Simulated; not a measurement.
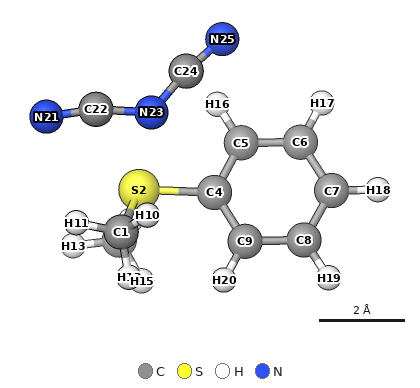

Figure 1. The structure (ball-and-stick view, seen at a tilt; atoms are numbered from 1 in the order of the input).

# C10H11N3S: single-point calculation

C10H11N3S (dimethylphenylsulfonium dicyanamide), SMILES C[S+](C)c1ccccc1.N#C[N-]C#N, computed with RHF/6-31G.

The geometry comes from this level: PBE-D4/def2-SVP.

Input file
```yaml
crystal:
  periodic: [false, false, false]
  atoms:
    - {symbol: C, position_ang: [2.024662, 1.183243, 0.278418]}
    - {symbol: S, position_ang: [1.222606, -0.198572, -0.591330]}
    - {symbol: C, position_ang: [1.383194, 0.415371, -2.320596]}
    - {symbol: C, position_ang: [-0.533356, 0.036001, -0.312270]}
    - {symbol: C, position_ang: [-1.290737, -1.133341, -0.132646]}
    - {symbol: C, position_ang: [-2.668354, -1.011130, 0.104230]}
    - {symbol: C, position_ang: [-3.268717, 0.254674, 0.154546]}
    - {symbol: C, position_ang: [-2.495371, 1.415241, -0.028339]}
    - {symbol: C, position_ang: [-1.118494, 1.314742, -0.262265]}
    - {symbol: H, position_ang: [1.614697, 1.158189, 1.304033]}
    - {symbol: H, position_ang: [3.099767, 0.922950, 0.312757]}
    - {symbol: H, position_ang: [1.832808, 2.137930, -0.243262]}
    - {symbol: H, position_ang: [2.464801, 0.431119, -2.556152]}
    - {symbol: H, position_ang: [0.870701, -0.320663, -2.967057]}
    - {symbol: H, position_ang: [0.932456, 1.418570, -2.438061]}
    - {symbol: H, position_ang: [-0.818679, -2.125031, -0.128971]}
    - {symbol: H, position_ang: [-3.260789, -1.920951, 0.277846]}
    - {symbol: H, position_ang: [-4.347908, 0.343348, 0.349627]}
    - {symbol: H, position_ang: [-2.965809, 2.408810, 0.020029]}
    - {symbol: H, position_ang: [-0.517232, 2.226589, -0.391781]}
    - {symbol: N, position_ang: [3.810183, -1.368243, 1.427525]}
    - {symbol: C, position_ang: [2.658648, -1.405530, 1.716457]}
    - {symbol: N, position_ang: [1.370153, -1.205936, 1.917014]}
    - {symbol: C, position_ang: [0.465868, -2.130389, 2.169224]}
    - {symbol: N, position_ang: [-0.465118, -2.847009, 2.341005]}
basis:
  gaussian: {orbitals: 6-31G}
hamiltonian: {xc: hf}
scf: {omitted_lower_state_checks: [starts]}
output: {orbitals: {seedname: orbitals}}
```

Launched with:
```bash
dft run in.yaml --threads 4 --pin off --events-out ev --progress --plain --max-ram 6963MiB
```

Log
```
Functional definition: HF
  name "HF"
  cite "Fock, Z. Phys. 61, 126 (1930) doi:10.1007/BF01340294"
  parent pbe
  exchange = exact_x
  correlation = 0
these checks for a lower state are left out or cut short: starts
2158 factors; integrals over basis functions are off by at most 2.4e-4 eV
mean field evaluation 1: about -25719.7763 eV, gradient 5.7e1 eV
mean field evaluation 2: about -25719.8011 eV, gradient 5.7e1 eV
mean field evaluation 4: about -25728.6287 eV, gradient 9.8e0 eV
mean field evaluation 8: about -25728.9457 eV, gradient 1.4e-1 eV
mean field -25728.94414961 eV, -945.5212577934 hartree, gradient 1.5e-5 eV, S^2 0.000000; 0 other end points of the search recorded, 0 dependent functions left out
reference -25728.94414961 eV, -945.5212577934 hartree; 54, 54 occupied and 98, 98 virtual orbitals, 2158 factors
Total energy: -25728.94414961 eV, -945.5212577934 hartree
Checks for a lower state left out: starts
```

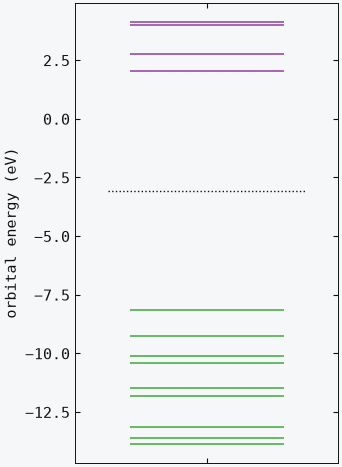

Figure 2. Orbital energies near the frontier; the dotted line parts filled from empty levels, and levels within 0.02 eV of each other stand side by side. Highest filled −8.16 eV, lowest empty 2.03 eV, 10.19 eV apart.

Results in brief

- outcome: converged
- total energy: −25728.9441 eV
- SCF solution under orbital rotations: stable
- HOMO: −8.16 eV
- LUMO: 2.03 eV
- hardware: 4 threads of Arm Neoverse V2, 23 GiB of memory available, shared host
- wall time: 2.6 s (CPU time 9.7 s)
- peak memory: 0.57 GiB
